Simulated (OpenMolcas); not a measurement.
# Cu³⁺: multiconfigurational calculation

System: Cu³⁺, among 2 point charges of −3 e at 2.28 Å, linear (D∞h), whose field is part of the energies.
Method: state-averaged CASSCF, active space 8 electrons in the shell 3d, basis ANO-RCC-VDZP, DKH2 scalar Hamiltonian, spin-orbit coupling by RASSI with atomic mean-field integrals (OpenMolcas).

## Results in brief

```
                                 quantity                                                                 value
                                  outcome                                                             converged
      energy of the lowest spin-free term                                                   −1655.10835 hartree
    energy of the lowest spin-orbit level                                                   −1655.11464 hartree
largest spread among components of a term                                                              0.0 cm⁻¹
                                 hardware  1 thread of Arm Neoverse V2, 24 GiB of memory available, shared host
                                wall time                                                                 4.5 s
```

## Remarks

Without dynamic correlation the splittings between terms come out too large, often by 20 to 50 %. Limits: point charges lack covalency, field too small at true ligand charges.

## The input
```
&GATEWAY
Coord
1

Cu 0.0 0.0 0.0
Basis=ANO-RCC-VDZP
Group=XYZ
NoMove
AngMom=0.0 0.0 0.0
AMFI
XField
1 Angstrom 0
0.000000 0.000000 2.280000 -3.000000
&SEWARD
&RASSCF
FileOrb=start.orb
Symmetry=1
Spin=3
nActEl=8 0 0
Inactive=3 6
Ras2=5 0
CIRoot=10 10 1
SDav=10
CIMx=300
Iter=120 100
PrWF=0.3
OrbListing=Nothing
MaxOrb=0
>>> COPY $Project.JobIph JOB001
&RASSCF
FileOrb=start.orb
Symmetry=1
Spin=1
nActEl=8 0 0
Inactive=3 6
Ras2=5 0
CIRoot=15 15 1
SDav=15
CIMx=300
Iter=120 100
PrWF=0.3
OrbListing=Nothing
MaxOrb=0
>>> COPY $Project.JobIph JOB002
&RASSI
NrOfJobIphs=2 10 15
1 2 3 4 5 6 7 8 9 10
1 2 3 4 5 6 7 8 9 10 11 12 13 14 15
IphNames
JOB001
JOB002
EJob
SpinOrbit
DIPRint=1.0
SOCoupling=1000.0
Subsets=2
Property=9
'ANGMOM' 1 'ANGMOM' 2 'ANGMOM' 3 'MLTPL  1' 1 'MLTPL  1' 2 'MLTPL  1' 3
'AMFI' 1 'AMFI' 2 'AMFI' 3
SOProperty=3
'ANGMOM' 1 'ANGMOM' 2 'ANGMOM' 3
```

The file start.orb holds starting orbitals from an earlier step. A driver script formed the levels outside the program, from RASSI's spin-orbit matrix and the active-space energies, averaged over the components of each term or state.

Run as:
```bash
OMP_NUM_THREADS=1 MOLCAS_MEM=1689 MOLCAS_PROJECT=a pymolcas a.inp > a.log  # once for each step of the input, in one work folder
```

## Log (extracts)
```
--- SEWARD ---
Basis set label: CU.ANO-RCC...5S4P2D1F.

      Electronic valence basis set:
      ------------------
      Associated Effective Charge  29.000000 au
      Associated Actual Charge     29.000000 au
      Nuclear Model: Point charge

      Shell  nPrim  nBasis  Cartesian Spherical Contaminant
         s      21       5        X
         p      15       4        X
         d      10       2                 X
         f       6       1                 X
                  Relativistic Douglas-Kroll-Hess integrals:
                    - DKH order of Hamiltonian: 2
                    - DKH order of Properties : 0
                  Atomic mean-field integrals
--- RASSCF ---
Wave function specifications:
      -----------------------------

      Number of closed shell electrons          18
      Number of electrons in active shells       8
      Max number of holes in RAS1 space          0
      Max nr of electrons in RAS3 space          0
      Number of inactive orbitals                9
      Number of active orbitals                  5
      Number of secondary orbitals              20
      Spin quantum number                      1.0
      State symmetry                             1
Orbital specifications:
      -----------------------

      Symmetry species                           1   2
                                                ag  au
      Frozen orbitals                            0   0
      Inactive orbitals                          3   6
      Active orbitals                            5   0
      RAS1 orbitals                              0   0
      RAS2 orbitals                              5   0
      RAS3 orbitals                              0   0
      Secondary orbitals                         7  13
      Deleted orbitals                           0   0
      Number of basis functions                 15  19
      Number of CSFs                            10
      Number of root(s) required                10
      Iter CI   SX   CI       RASSCF       Energy    max ROT     max BLB   max BLB  Level Ln srch  Step   QN
          iter iter root      energy       change     param      element    value   shift minimum  type update
 Nr of preliminary CI iterations:   1
      Total energies have been shifted. Add                -1000.00 au
        1   1    7    0  -654.64260836    0.00E+00  -1.55E-01*   6  13 1  8.16E-01*  0.00   0.00    SX    NO
        2   1    7    0  -654.95672946   -3.14E-01* -8.37E-02    4  10 2  4.87E-01*  0.00   0.00    SX    NO
        3   1    7    0  -655.00303531   -4.63E-02* -6.65E-02    6  12 2 -2.91E-01*  0.00   0.00    SX    NO
        4   1    7    0  -655.03000264   -2.70E-02* -5.25E-02    4  10 2  2.34E-01*  0.00   0.00    SX    NO
        5   1    6    0  -655.04112338   -1.11E-02*  2.14E-02    6  12 2 -1.87E-01*  0.00   0.55    LS   YES
        6   1    6    0  -655.06603854   -2.49E-02* -2.71E-03    5  12 1  1.77E-02*  0.00   1.11    QN   YES
        7   1    5    0  -655.06628906   -2.51E-04*  1.77E-04    5  11 2  1.24E-03*  0.00   0.96    QN   YES
        8   1    4    0  -655.06628961   -5.58E-07*  3.34E-05    4  10 2  1.02E-04*  0.00   1.06    QN   YES
        9   1    3    0  -655.06628962   -6.97E-09   6.58E-06    5  12 1  1.06E-05   0.00   1.13    QN   YES
      Convergence after  9 iterations
       10   1    3    0  -655.06628962   -1.69E-10   6.58E-06    6  12 2 -2.09E-06   0.00   1.13    QN   YES
      Natural orbitals and occupation numbers for root  1
      sym 1:   1.919602   1.080398   2.000000   1.080398   1.919602
      Natural orbitals and occupation numbers for root  2
      sym 1:   1.810876   1.189124   2.000000   1.810876   1.189124
      Natural orbitals and occupation numbers for root  3
      sym 1:   1.810876   1.189124   1.189124   1.810876   2.000000
::    RASSCF root number  1 Total energy:  -1655.10834586
::    RASSCF root number  2 Total energy:  -1655.10774989
::    RASSCF root number  3 Total energy:  -1655.10774989
::    RASSCF root number  4 Total energy:  -1655.09793104
::    RASSCF root number  5 Total energy:  -1655.09793104
::    RASSCF root number  6 Total energy:  -1655.08458783
::    RASSCF root number  7 Total energy:  -1655.08458783
::    RASSCF root number  8 Total energy:  -1655.00626756
::    RASSCF root number  9 Total energy:  -1655.00626756
::    RASSCF root number 10 Total energy:  -1654.96147772
--- RASSCF ---
Wave function specifications:
      -----------------------------

      Number of closed shell electrons          18
      Number of electrons in active shells       8
      Max number of holes in RAS1 space          0
      Max nr of electrons in RAS3 space          0
      Number of inactive orbitals                9
      Number of active orbitals                  5
      Number of secondary orbitals              20
      Spin quantum number                      0.0
      State symmetry                             1
Orbital specifications:
      -----------------------

      Symmetry species                           1   2
                                                ag  au
      Frozen orbitals                            0   0
      Inactive orbitals                          3   6
      Active orbitals                            5   0
      RAS1 orbitals                              0   0
      RAS2 orbitals                              5   0
      RAS3 orbitals                              0   0
      Secondary orbitals                         7  13
      Deleted orbitals                           0   0
      Number of basis functions                 15  19
      Number of CSFs                            15
      Number of root(s) required                15
      Iter CI   SX   CI       RASSCF       Energy    max ROT     max BLB   max BLB  Level Ln srch  Step   QN
          iter iter root      energy       change     param      element    value   shift minimum  type update
 Nr of preliminary CI iterations:   1
      Total energies have been shifted. Add                -1000.00 au
        1   1    6    0  -654.96967293    0.00E+00   2.97E-03    6  13 1 -1.16E-02*  0.00   0.00    SX    NO
        2   1    6    0  -654.96975151   -7.86E-05*  1.96E-03    6  12 2 -1.11E-02*  0.00   0.00    SX    NO
        3   1    6    0  -654.96977069   -1.92E-05* -1.73E-03    6  12 2  7.88E-03*  0.00   0.00    SX    NO
        4   1    6    0  -654.96978357   -1.29E-05* -1.47E-03    6  12 2 -6.96E-03*  0.00   0.00    SX    NO
        5   1    6    0  -654.96979300   -9.43E-06* -6.73E-04    6  12 2  5.89E-03*  0.00   0.54    LS   YES
        6   1    4    0  -654.96981784   -2.48E-05*  7.20E-06    6  13 1 -2.60E-05   0.00   1.00    QN   YES
        7   1    3    0  -654.96981784   -6.19E-10   2.19E-06    6  12 2 -3.28E-06   0.00   1.12    QN   YES
      Convergence after  7 iterations
        8   1    3    0  -654.96981784   -1.73E-11   2.19E-06    8  15 1  4.21E-07   0.00   1.12    QN   YES
      Natural orbitals and occupation numbers for root  1
      sym 1:   2.000000   1.400245   1.400245   1.599755   1.599755
      Natural orbitals and occupation numbers for root  2
      sym 1:   1.400245   2.000000   1.599755   1.400245   1.599755
      Natural orbitals and occupation numbers for root  3
      sym 1:   1.813619   1.999469   0.373823   1.999469   1.813619
::    RASSCF root number  1 Total energy:  -1655.02569807
::    RASSCF root number  2 Total energy:  -1655.02569807
::    RASSCF root number  3 Total energy:  -1655.02100043
::    RASSCF root number  4 Total energy:  -1655.01658517
::    RASSCF root number  5 Total energy:  -1655.01658517
::    RASSCF root number  6 Total energy:  -1654.98535421
::    RASSCF root number  7 Total energy:  -1654.98409145
::    RASSCF root number  8 Total energy:  -1654.98409145
::    RASSCF root number  9 Total energy:  -1654.97727091
::    RASSCF root number 10 Total energy:  -1654.97727091
::    RASSCF root number 11 Total energy:  -1654.95569865
::    RASSCF root number 12 Total energy:  -1654.95569865
::    RASSCF root number 13 Total energy:  -1654.92501860
::    RASSCF root number 14 Total energy:  -1654.92501860
::    RASSCF root number 15 Total energy:  -1654.77218723
--- RASSI ---
SPIN-FREE ENERGIES:
  (Shifted by EMIN (a.u.) =      -1655.1083458580)

 SF State       Relative EMIN(au)   Rel lowest level(eV)    D:o, cm**(-1)      L_eff

     1             0.0000000000        0.0000000000              0.0000         3.0
     2             0.0005959635        0.0162169931            130.7989         2.9
     3             0.0005959635        0.0162169931            130.7989         2.9
     4             0.0104148222        0.2834017503           2285.7893         3.0
     5             0.0104148222        0.2834017503           2285.7893         3.0
     6             0.0237580275        0.6464888627           5214.2843         3.0
     7             0.0237580275        0.6464888627           5214.2843         3.0
    11             0.0826477919        2.2489609878          18139.0937         2.1
    12             0.0826477919        2.2489609878          18139.0937         2.1
    13             0.0873454264        2.3767901350          19170.1053         2.8
    14             0.0917606847        2.4969354327          20139.1424         2.7
    15             0.0917606847        2.4969354327          20139.1424         2.7
     8             0.1020783005        2.7776920631          22403.5974         1.2
     9             0.1020783005        2.7776920631          22403.5974         1.2
    16             0.1229916475        3.3467732255          26993.5465         3.4
    17             0.1242544083        3.3811346973          27270.6905         3.6
    18             0.1242544083        3.3811346973          27270.6905         3.6
    19             0.1310749442        3.5667309325          28767.6250         3.9
    20             0.1310749442        3.5667309325          28767.6250         3.9
    10             0.1468681351        3.9964855506          32233.8298         1.1
    21             0.1526472069        4.1537421053          33502.1895         4.0
    22             0.1526472069        4.1537421053          33502.1895         4.0
    23             0.1833272558        4.9885887671          40235.6819         4.0
    24             0.1833272558        4.9885887671          40235.6819         4.0
    25             0.3361586299        9.1473423177          73778.2914         0.1
     Dipole printing threshold changed to   1.00000000E+00
Eigenvalues of complex Hamiltonian:
   -----------------------------------
  (Shifted by EMIN (a.u.) =      -1655.1083458580)

 SO State       Relative EMIN(au)   Rel lowest level(eV)    D:o, cm**(-1)     J-value

     1            -0.0062935759        0.0000000000              0.0000         3.9
     2            -0.0056218159        0.0182795191            147.4343         3.8
     3            -0.0056218159        0.0182795191            147.4343         3.8
     4            -0.0033910581        0.0789815327            637.0290         3.3
     5            -0.0033910581        0.0789815327            637.0290         3.3
     6             0.0027264678        0.2454478927           1979.6708         2.9
     7             0.0043615786        0.2899415234           2338.5361         2.6
     8             0.0043615786        0.2899415234           2338.5361         2.6
     9             0.0052853245        0.3150779298           2541.2749         2.7
    10             0.0052853245        0.3150779298           2541.2749         2.7
    11             0.0082811928        0.3965996614           3198.7920         1.9
    12             0.0112324892        0.4769085252           3846.5267         2.4
    13             0.0112324892        0.4769085252           3846.5267         2.4
    14             0.0158344363        0.6021338870           4856.5373         2.1
    15             0.0158344363        0.6021338870           4856.5373         2.1
    16             0.0172383638        0.6403367003           5164.6638         1.6
    17             0.0172383638        0.6403367003           5164.6638         1.6
    18             0.0245307273        0.8387720206           6765.1526         1.5
    19             0.0245307273        0.8387720206           6765.1526         1.5
    20             0.0301521226        0.9917379787           7998.9062         1.3
    21             0.0301521226        0.9917379787           7998.9062         1.3
    22             0.0818522792        2.3985709080          19345.7790         1.1
    23             0.0818522792        2.3985709080          19345.7790         1.1
    24             0.0871922486        2.5438788786          20517.7669         2.8
    25             0.0904479128        2.6324700159          21232.3026         2.3
    26             0.0904479129        2.6324700161          21232.3026         2.3
    27             0.1016037186        2.9360349552          23680.7189         1.2
    28             0.1016037186        2.9360349552          23680.7189         1.2
    29             0.1031154352        2.9771708593          24012.5024         1.8
    30             0.1031154352        2.9771708596          24012.5024         1.8
    31             0.1037813070        2.9952901549          24158.6443         1.5
    32             0.1041773178        3.0060661572          24245.5587         1.2
    33             0.1232141641        3.5240851341          28423.6635         3.3
    34             0.1247084357        3.5647463373          28751.6182         3.3
    35             0.1247084357        3.5647463374          28751.6182         3.3
    36             0.1312998734        3.7441084928          30198.2716         3.5
    37             0.1312998734        3.7441084928          30198.2716         3.5
    38             0.1473558531        4.1810139599          33722.1518         1.4
    39             0.1473558531        4.1810139599          33722.1518         1.4
    40             0.1474123016        4.1825500007          33734.5408         1.6
    41             0.1527744832        4.3284623957          34911.4036         2.9
Weights of the five most important spin-orbit-free states for each spin-orbit state.

 SO State  Total energy (au)           Spin-free states, spin, and weights
 -------------------------------------------------------------------------------------------------------
    1        -0.006294       1 1.0  0.5826    2 1.0  0.2078    3 1.0  0.2078   13 0.0  0.0013   16 0.0  0.0005
    2        -0.005622       1 1.0  0.4639    3 1.0  0.3437    2 1.0  0.1614    4 1.0  0.0147    5 1.0  0.0147
    3        -0.005622       1 1.0  0.4639    2 1.0  0.3437    3 1.0  0.1614    5 1.0  0.0147    4 1.0  0.0147
    4        -0.003391       3 1.0  0.4423    2 1.0  0.4423    4 1.0  0.0594    5 1.0  0.0527    6 1.0  0.0009
    5        -0.003391       2 1.0  0.4423    3 1.0  0.4423    5 1.0  0.0594    4 1.0  0.0527    7 1.0  0.0009
    6         0.002726       3 1.0  0.5000    2 1.0  0.5000    8 1.0  0.0000    9 1.0  0.0000    5 1.0  0.0000
    7         0.004362       1 1.0  0.5268    3 1.0  0.3940    4 1.0  0.0379    5 1.0  0.0379    2 1.0  0.0024
    8         0.004362       1 1.0  0.5268    2 1.0  0.3940    5 1.0  0.0379    4 1.0  0.0379    3 1.0  0.0024
    9         0.005285       5 1.0  0.4788    4 1.0  0.4788    7 1.0  0.0209    6 1.0  0.0208   21 0.0  0.0004
   10         0.005285       5 1.0  0.4788    4 1.0  0.4788    6 1.0  0.0209    7 1.0  0.0208   22 0.0  0.0004
   11         0.008281       1 1.0  0.4155    2 1.0  0.2891    3 1.0  0.2891   13 0.0  0.0049   16 0.0  0.0012
   12         0.011232       5 1.0  0.8537    3 1.0  0.0565    2 1.0  0.0565    7 1.0  0.0151    6 1.0  0.0151
```

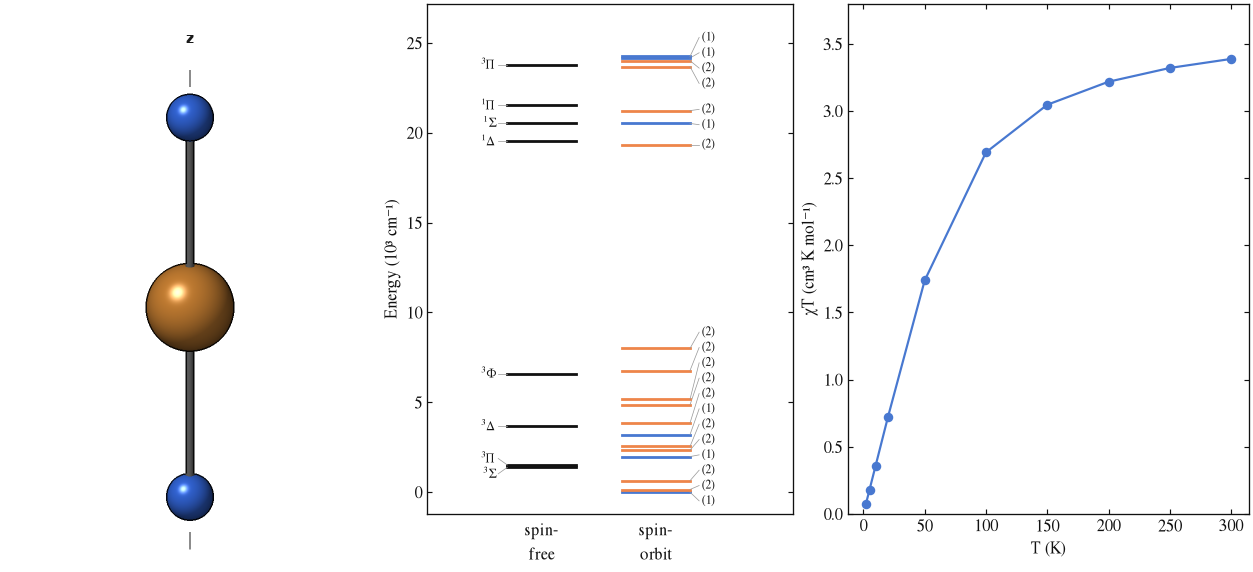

Cu³⁺ (3d⁸) among 2 point charges of −3 e at 2.28 Å, arranged as: linear (D∞h), with its levels and susceptibility. Labels give the representation in O, Td, D4 or D3 as the site allows (double group for half-integer spin) where it could be assigned and, in brackets, the degeneracy; spin-free states, where drawn, share the zero of the spin-orbit levels. Powder susceptibility by Van Vleck's formula. The ground level is non-degenerate, 100 % from states of spin multiplicity 3. The next level lies at 147 cm⁻¹. The lowest spin-free state is ³Σ, from the free-ion F term; of the same spin there follow at 131 cm⁻¹ (³Π), 2,290 cm⁻¹ (³Δ) and 5,210 cm⁻¹ (³Φ) above it. χT is 0.0720 cm³ K mol⁻¹ at 2 K and 3.39 at 300 K, an effective moment of 5.21 μB.
